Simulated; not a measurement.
# Screening in SrZrO3 (P4mm), part 2 of 2

How strongly does SrZrO3 (P4mm) screen? Routes: perturbation theory, a sum over states and the RPA step of G0W0.

Linear response on LDA, plane waves, PAW. Known limits of the many-body steps: not at the basis limit; no spin-orbit coupling; coarse k mesh.

So far. Step 2 (Response to a homogeneous field): One over ε∞ averages 0.22, near the quarter of exact exchange in PBE0. Step 3 (Independent-particle spectrum): The sum gives ε∞ = 4.75 and 4.71 without local fields.

### 3. Independent-particle spectrum (continued)

Level of this step: independent-particle optics on LDA, plane waves, PAW; PAW set soft_1.

The ε₂ has structure finer than the step of the table below, so its rows give means over 2 eV, whole bins alone (the curve runs from 0 to 25 eV). Peaks (eV: height): xx=yy 6.1: 8.51, 9.2: 5.02, 23.1: 3.33; zz 6.0: 10.4, 8.1: 6.19, 9.2: 5.67, 23.2: 2.94.

Independent particles, no local fields, Gaussian width 0.2 eV. Table of ε₂ by photon energy; means over each step:

```
photon energy (eV)  xx=yy     zz
                 2      0      0
                 4   1.15  0.785
                 6   6.43   6.55
                 8   4.05   4.49
                10   3.90   3.77
                12   1.42   1.08
                14  0.841  0.847
                16   1.09   1.20
                18   1.03   1.00
                20   1.32   1.50
                22   2.18   2.21
                24   1.73   1.44
```

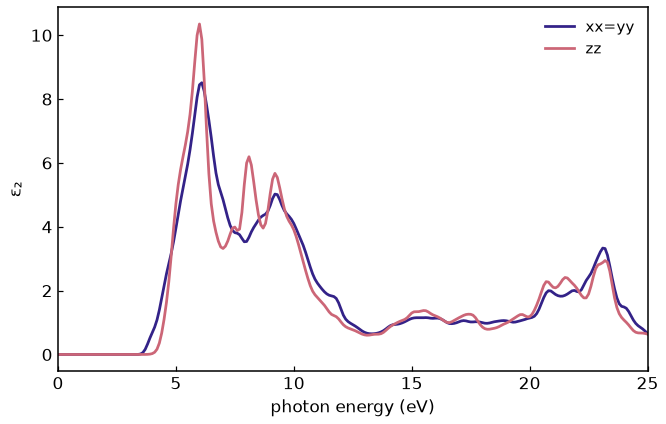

ε₂ against photon energy.

The loss function has structure finer than the step of the table below, so its rows give means over 2.5 eV, whole bins alone (the curve runs from 0 to 25 eV). Peaks (eV: height): xx=yy 12.90: 1.30; zz 12.50: 1.24, 17.80: 0.576.

Independent particles, no local fields, Gaussian width 0.2 eV. The loss function by photon energy; means over each step:

```
photon energy (eV)   xx=yy      zz
               2.5  2.4e-4  2.2e-6
               5.0  0.0492  0.0425
               7.5   0.195   0.187
              10.0   0.267   0.278
              12.5   0.824   0.864
              15.0   0.488   0.428
              17.5   0.443   0.452
              20.0   0.320   0.291
              22.5   0.341   0.387
```

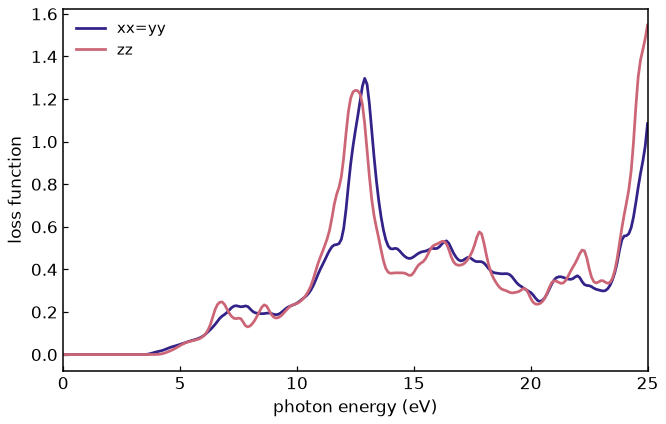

Loss function against photon energy.

### 4. RPA screening from the G0W0 run

Now the one-shot GW correction: screening in the RPA, then the self-energy of the levels asked for. This step takes PAW set soft_1 files.

This step: G0W0 on LDA, plane waves, PAW; PAW set soft_1.

Contents of input.yaml:

```yaml
crystal:
  lattice:
    - [4.176861, 0.0, 0.0]
    - [0.0, 4.176861, 0.0]
    - [0.0, 0.0, 4.274988]
  atoms:
    - { symbol: Sr, position: [0.5, 0.5, 0.558984] }
    - { symbol: Zr, position: [0.0, 0.0, 0.004599] }
    - { symbol: O, position: [0.0, 0.0, 0.479002] }
    - { symbol: O, position: [0.5, 0.0, 0.950708] }
    - { symbol: O, position: [0.0, 0.5, 0.950708] }
kpoints:
  mp_grid: { grid: [4, 4, 4] }
hamiltonian:
  xc: lda
  pseudopotentials: { kind: paw, paw: { folder: soft_1 }, xc_functional: pbe }
scf:
  occupations: { method: fixed }
gw:
  n_empty_bands: 590
  ecut_chi: 230.0
  qp_bands: [v2, c2]
  qp_kpoints: band_edges
  screening: { model: contour_deformation }
```

Run with:

```bash
dft run input.yaml --threads 3 --pin off --max-ram 92160MiB --backend cuda --events-out ev --progress --plain --runs-dir out --devices 1 --max-vram 13GiB
```

Numbers of over 12 decimals in the logs are rounded to 6 here.

Log:

```text
GPUs: using 1 of 1 available (devices: 1).
[...]
GPU FFT provider: cuFFT
GPU libraries: cuBLAS 13.8.2, cuFFT 12.4.0, cuSOLVER 12.3.4
Crystal: 5 atoms, lattice volume = 74.582 Å³
Basis set: ecut = 420 eV, 1407 PW (Γ)
Bands: 25, of which v1, the nominal top of the filled ones, is band 20 counted from 1 (19 counted from 0)
Symmetry: 8 space group operations
[...]
k-points: 18 of 64 (time reversal used)
[...]
1    22     12.6859   -11.2853    -5.0734   -17.5311  0.7868    13.8758    13.8582  root
[...]
17    19      7.9710   -25.3463     4.1365   -20.4852  0.7371     7.2389     7.2465  root
    17    20      7.9710   -25.3463     4.1365   -20.4852  0.7371     7.2389     7.2465  root
    17    21     14.0868    -8.1417    -4.7535   -14.0400  0.8094    15.2476    15.2316  root
    17    22     14.0868    -8.1417    -4.7535   -14.0400  0.8094    15.2476    15.2316  root
[key lines of the parts left out:]
SCF converged after 8 iterations
Free energy (F): -9196.697716 eV
Fermi energy:    7.982274 eV
```

It took 57 s on 1 × NVIDIA H100 80GB HBM3 (shared by 6 runs) with 3 threads of AMD EPYC 7R13 (Zen 3), shared host; peak memory 2.5 GiB; 93 s of CPU time.

This step gave:

```yaml
bands_summed: 610
rpa_eps_infinity_on_this_mesh_eigenvalues: 4.379, 4.391, 4.391
plane_waves_in_the_screening_matrix: 603
g0w0_gap_on_the_mesh: 5.071 eV
k_of_the_valence_top: 0, -0.5, -0.5
k_of_the_conduction_bottom: 0, 0, 0
starting_gap_on_the_mesh: 3.220 eV
least_direct_g0w0_gap_on_the_computed_points: 5.494 eV
```

The gap on the mesh goes from 3.22 eV to 5.07 eV, a correction of +1.85 eV. Between the two edge states, bare exchange in place of the xc potential would open the gap by 11.02 eV, and correlation takes back 9.16 eV.

Mean over the mesh in bins of 0.25 1/Å. The static inverse dielectric function, diagonal by length of q+G:

```
length of q+G (Å⁻¹)  static inverse dielectric function, diagonal
                  1                                         0.391
                  2                                         0.631
                  3                                         0.794
                  4                                         0.880
                  5                                         0.929
                  6                                         0.959
                  7                                         0.979
```

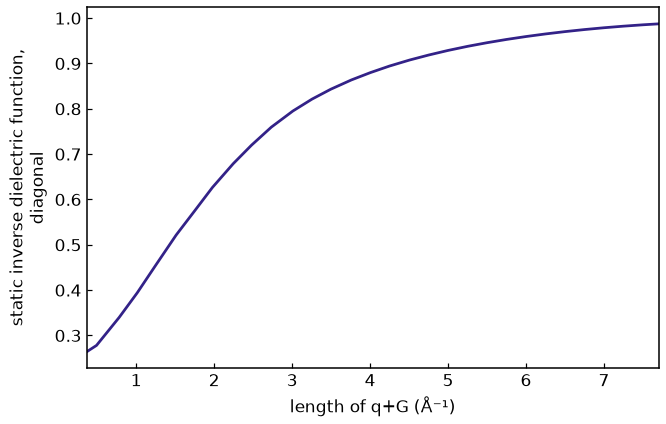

Static inverse dielectric function, diagonal, plotted against length of q+G.

### 5. The values together

Times are wall times on 1 × NVIDIA H100 80GB HBM3 (shared by 6 runs) with 3 threads of AMD EPYC 7R13 (Zen 3), shared host, good to a factor of about two.

```
                                          method                            mesh  ε∞, low  middle  high  mean  time
perturbation theory (local fields and xc kernel)  6×6×6 (response on 216 points)     4.47    4.56  4.56  4.53  39 s
               sum over states (no local fields)                           6×6×6     4.71    4.75  4.75  4.73  27 s
           RPA with local fields, on the GW mesh                           4×4×4     4.38    4.39  4.39  4.39  57 s
```

### 6. Outcome

- perturbation theory (local fields and xc kernel): 4.47, 4.56, 4.56
- sum over states (no local fields): 4.71, 4.75, 4.75
- RPA with local fields, on the GW mesh: 4.38, 4.39, 4.39

In words: Mean Born effective charge: Sr1 2.52, Zr2 5.73, O3 -2.67, O4 -2.79 e. Distinct peaks of the ε₂ (xx=yy) stand at 6.1, 9.2 and 23.1 eV; the one at 6.1 eV is strongest. The loss function (xx=yy) has its highest peak at 12.9 eV. The sum without local fields gives 4.73 in the mean against 4.53 by perturbation theory; local fields lower ε∞ and the xc kernel gives part of it back, though the sum also carries the error of its own mesh. The RPA values on the 4×4×4 mesh average 0.97 times those of perturbation theory (means 4.39 and 4.53). Without the xc kernel RPA should lie a little lower, as the mean does. LDA usually puts the gap too low, which tends to raise ε∞. Ions are clamped, so the lattice part of the static constant is not in these numbers.

[Paths, hosts, dates, memory and timing lines, banners, echoed tables and standing remarks are left out of the program output.]

[Logs are printed without paths, hosts, clocks, repeated set-up lines and the standing remarks that a program may print on its own settings, such as how far it seeks lower states.]

[Runs of the session that timed out or met a known fault of the program may be left out.]

[Cells called generated may have been cut or substituted from an entry of the Crystallography Open Database or the Materials Project.]

[Hosts, paths, dates, database ids (printed as entryN), source tags and the programs' standing remarks are cut or masked in the printed files.]
